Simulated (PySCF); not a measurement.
**RbNa (SMILES [Na][Rb]): PBE/def2-TZVP (core potential)**

What is the vertical ionisation energy of RbNa at PBE/def2-TZVP (core potential)? 

The results are computed with PySCF 2.14.0.

4 further runs of the same task are left out: 4 set aside as unsound or not needed.

**What is known from experiment.**

For ²³Na⁸⁷Rb in its X ¹Σ⁺ ground state, two-photon Raman (STIRAP) spectroscopy of ultracold molecules at 335.2 G gives binding energies of 149.20997 ± 0.00009 THz for v = 0, J = 0 and 146.03718 ± 0.00009 THz for v = 1, J = 0 [1]. Both are measured from separated Na and Rb atoms, each in F = 1, M_F = 1 at that field, and the wavelength meter sets the uncertainty [1]. Their difference puts the first vibrational interval at 3.17279 THz.

Microwave and Raman spectra of the same species give a v = 0 rotational constant of 2.0896628 ± 0.0000004 GHz [1]. The hyperfine fit yields nuclear quadrupole couplings (eqQ) of −3.048 ± 0.013 MHz for ⁸⁷Rb and −0.139 ± 0.040 MHz for ²³Na, and a scalar nuclear spin–spin coupling c₄ of 6.56 ± 0.23 kHz, with the very small constants c_Na, c_Rb and c₃ held at literature values [1]. A static calculation at the potential minimum should give a well depth larger than the v = 0 binding energy by the zero-point energy, roughly 1.6 THz, and a rotational constant slightly above the v = 0 value.

Sources

[1] "High-resolution Internal State Control of Ultracold $^{23}$Na$^{87}$Rb Molecules" (2018, arXiv:1801.00108)

This is context; the session makes no direct comparison.

## 1. The molecule

The species is RbNa (2 atoms), meant as a singlet with charge 0. As SMILES, `[Na][Rb]`. The coordinates come from a PBE0-D4/def2-TZVP relaxation.

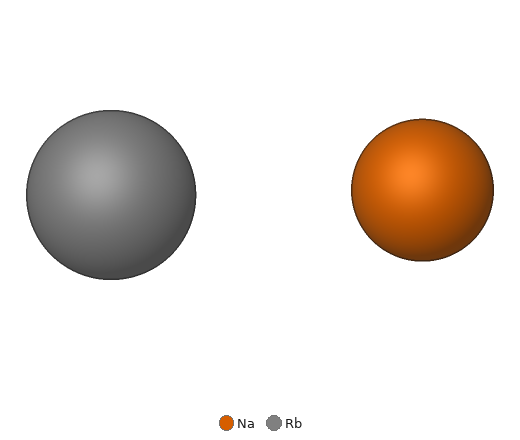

Viewed from a chosen angle; sodium orange, rubidium grey.

## 2. A single-point energy at PBE/def2-TZVP (core potential)

Contents of run.py:

```python
# NaRb
from pyscf import gto, dft

mol = gto.M(
    atom=[
    ('Na', (0.000000, 0.000000, -0.211020)),
    ('Rb', (-0.000000, -0.000000, 3.489100)),
],
    ecp={'Rb': 'def2-svp'},
    spin=0,
    verbose=4,
    basis='def2-tzvp',
    charge=0,
    max_memory=1860,
)

myscf = dft.RKS(mol, xc='pbe')
myscf.grids.level = 5
myscf.conv_tol = 1e-10
myscf.kernel()
if not myscf.converged:
    myscf = myscf.newton().run(myscf.mo_coeff, myscf.mo_occ)

e_tot = myscf.e_tot
print('E(%s) = %.9f' % ('PBE', e_tot))
```

Run with:

```console
$ OMP_NUM_THREADS=1 python run.py
```

The program printed:

```text
PySCF version 2.14.0

[INPUT] num. atoms = 2
[INPUT] num. electrons = 20
[INPUT] charge = 0
[INPUT] spin (= nelec alpha-beta = 2S) = 0
[INPUT] symmetry False subgroup None
[INPUT] Mole.unit = angstrom
[INPUT] Symbol           X                Y                Z      unit          X                Y                Z       unit  Magmom
[INPUT]  1 Na     0.000000000000   0.000000000000  -0.211020000000 AA    0.000000000000   0.000000000000  -0.398770006806 Bohr   0.0
[INPUT]  2 Rb     0.000000000000   0.000000000000   3.489100000000 AA    0.000000000000   0.000000000000   6.593443421220 Bohr   0.0

nuclear repulsion = 14.1586067157498
number of shells = 25
number of NR pGTOs = 96
number of NR cGTOs = 65
basis = def2-tzvp
ecp = {'Rb': 'def2-svp'}

******** <class 'pyscf.dft.rks.RKS'> ********
method = RKS
initial guess = minao
damping factor = 0
level_shift factor = 0
DIIS = <class 'pyscf.scf.diis.CDIIS'>
diis_start_cycle = 1
diis_space = 8
diis_damp = 0
SCF conv_tol = 1e-10
SCF conv_tol_grad = None
SCF max_cycles = 50
direct_scf = True
direct_scf_tol = 1e-13
XC library pyscf.dft.libxc version 7.0.0
    S. Lehtola, C. Steigemann, M. J.T. Oliveira, and M. A.L. Marques.,  SoftwareX 7, 1–5 (2018)
XC functionals = pbe
    J. P. Perdew, K. Burke, and M. Ernzerhof.,  Phys. Rev. Lett. 77, 3865 (1996)
    J. P. Perdew, K. Burke, and M. Ernzerhof.,  Phys. Rev. Lett. 78, 1396 (1997)
    J. P. Perdew, K. Burke, and M. Ernzerhof.,  Phys. Rev. Lett. 77, 3865 (1996)
    J. P. Perdew, K. Burke, and M. Ernzerhof.,  Phys. Rev. Lett. 78, 1396 (1997)
radial grids:
    Treutler-Ahlrichs [JCP 102, 346 (1995); DOI:10.1063/1.469408] (M4) radial grids

becke partition: Becke, JCP 88, 2547 (1988); DOI:10.1063/1.454033
pruning grids: <function nwchem_prune>
grids dens level: 5
symmetrized grids: False
atomic radii adjust function: <function treutler_atomic_radii_adjust>
small_rho_cutoff = 0
Set gradient conv threshold to 1e-05
Initial guess from minao.
tot grids = 87928
init E= -183.594110187583
  HOMO = -0.21733829094957  LUMO = -0.157990394473653  gap/eV = 1.61494
cycle= 1 E= -186.190854908249  delta_E= -2.6  |g|= 0.39  |ddm|= 3.06
  HOMO = -0.0979383923028507  LUMO = -0.0363852217886408  gap/eV = 1.67495
cycle= 2 E= -186.163042309113  delta_E= 0.0278  |g|= 0.383  |ddm|= 3.32
  HOMO = -0.0940814518306965  LUMO = -0.0532881808534909  gap/eV = 1.11004
cycle= 3 E= -186.247940308616  delta_E= -0.0849  |g|= 0.107  |ddm|= 2.21
  HOMO = -0.1045924914553  LUMO = -0.057571263267056  gap/eV = 1.27951
cycle= 4 E= -186.261467004769  delta_E= -0.0135  |g|= 0.0671  |ddm|= 1.22
  HOMO = -0.0974036826609757  LUMO = -0.0588971633824125  gap/eV = 1.04782
cycle= 5 E= -186.266779481472  delta_E= -0.00531  |g|= 0.00915  |ddm|= 0.44
  HOMO = -0.0999038585879509  LUMO = -0.061420951369208  gap/eV = 1.04717
cycle= 6 E= -186.266804004225  delta_E= -2.45e-05  |g|= 0.00157  |ddm|= 0.0303
  HOMO = -0.100543628268389  LUMO = -0.0618720999363414  gap/eV = 1.05231
cycle= 7 E= -186.266801685647  delta_E= 2.32e-06  |g|= 0.00146  |ddm|= 0.016
  HOMO = -0.10053859746493  LUMO = -0.0619228892241967  gap/eV = 1.05079
cycle= 8 E= -186.266805851583  delta_E= -4.17e-06  |g|= 0.000254  |ddm|= 0.0122
  HOMO = -0.100508080323782  LUMO = -0.061917670556232  gap/eV = 1.05010
cycle= 9 E= -186.26680590052  delta_E= -4.89e-08  |g|= 2.42e-05  |ddm|= 0.0015
  HOMO = -0.100510904620083  LUMO = -0.061922109281353  gap/eV = 1.05005
cycle= 10 E= -186.266805900473  delta_E= 4.66e-11  |g|= 1.34e-05  |ddm|= 0.000164
  HOMO = -0.100511670256411  LUMO = -0.0619230889385952  gap/eV = 1.05005
cycle= 11 E= -186.266805900771  delta_E= -2.98e-10  |g|= 1.04e-06  |ddm|= 0.000127
  HOMO = -0.100511669348988  LUMO = -0.0619231442820359  gap/eV = 1.05005
cycle= 12 E= -186.266805900772  delta_E= -3.69e-13  |g|= 3.43e-07  |ddm|= 8.96e-06
  HOMO = -0.100511742750797  LUMO = -0.0619231606910385  gap/eV = 1.05005
Extra cycle  E= -186.266805900771  delta_E= 9.95e-13  |g|= 8.31e-07  |ddm|= 8.25e-06
converged SCF energy = -186.266805900771
E(PBE) = -186.266805901
```

Run time: 4.2 s. Hardware: 1 thread of Arm Neoverse V1, shared host; peak memory 0.3 GiB.

## 3. The doublet cation at the same level

Contents of job.py:

```python
from pyscf import gto, dft

mol = gto.Mole()
mol.atom = '''
Na     0.000000     0.000000    -0.398770
Rb     0.000000     0.000000     6.593443
'''
mol.max_memory = 1860
mol.ecp = {'Rb': 'def2-svp'}
mol.basis = 'def2-tzvp'
mol.spin = 1
mol.charge = 1
mol.verbose = 3
mol.unit = 'bohr'
mol.build()

mf = dft.UKS(mol, xc='pbe')
mf.grids.level = 5
mf.conv_tol = 1e-10
mf.kernel()
if not mf.converged:
    mf = mf.newton().run(mf.mo_coeff, mf.mo_occ)

etot = mf.e_tot
print(f'total energy: {etot:.8f} hartree')
```

Run with:

```console
$ OMP_NUM_THREADS=1 python job.py
```

The program printed:

```text
WARN: HOMO -0.217338294816976 >= LUMO -0.217338294816983

converged SCF energy = -186.100923453531  <S^2> = 0.75004725  2S+1 = 2.0000473
total energy: -186.10092345 hartree
```

Run time: 5.7 s. Hardware: 1 thread of Arm Neoverse V1, shared host; peak memory 0.31 GiB.

## 4. Summary of results

Level: PBE/def2-TZVP (core potential).

```
                                          quantity          value
                        singlet RbNa: total energy  -186.26681 Eh
                       singlet RbNa: dipole moment         3.02 D
                         singlet RbNa: HOMO energy       -2.74 eV
                         singlet RbNa: LUMO energy       -1.69 eV
                       singlet RbNa: HOMO–LUMO gap        1.05 eV
                      doublet cation: total energy  -186.10092 Eh
doublet cation: HOMO energy (highest over α and β)       -7.19 eV
 doublet cation: LUMO energy (lowest over α and β)       -6.14 eV
                              doublet cation: ⟨S²⟩          0.750
vertical ionisation energy (to the doublet cation)       4.514 eV
```

**Reading.** The vertical ionisation energy comes to 4.51 eV (436 kJ/mol). −ε(HOMO) before ionisation, 2.74 eV, is 1.78 eV below this ionisation energy.
